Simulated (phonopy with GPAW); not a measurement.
# How the atoms of ZrS₂ vibrate

ZrS₂ in the trigonal space group P3̄m1, a = 3.590 Å and c = 5.641 Å. Drawn are two of the zone-centre modes. The arrows give direction and relative size of each atom's displacement. Modes computed with LDA in GPAW and phonopy from the forces in 1 × 1 × 1 supercells with displaced atoms (9 × 9 × 6 k-points for the unit cell).

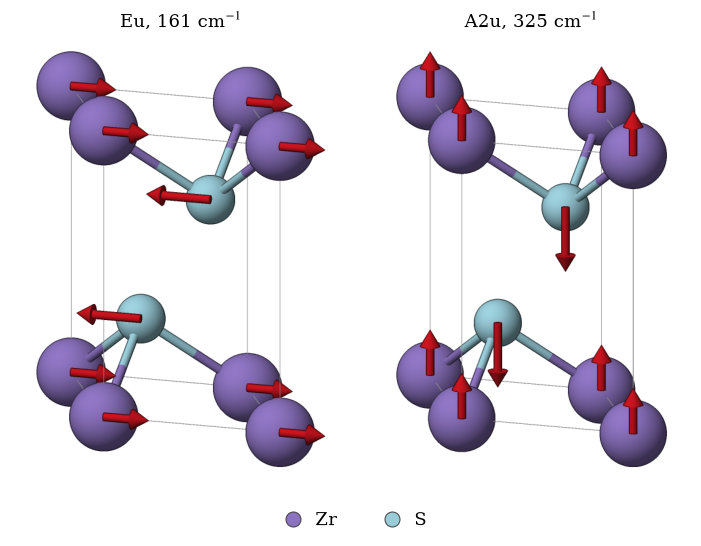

The Eu mode at 161 cm⁻¹ is twofold, so the motion can also point elsewhere; in it S has 59 % of the kinetic energy. The A2u mode at 325 cm⁻¹: S has 59 % of the kinetic energy.

Measured cost: 7.1 min on 4 MPI ranks of Intel Xeon at 2.50GHz (Skylake/Cascade Lake), shared host (GPAW, forces on displaced supercells, LDA, ZrS2, 3 atoms, k-mesh 9×9×6, supercell 1×1×1).
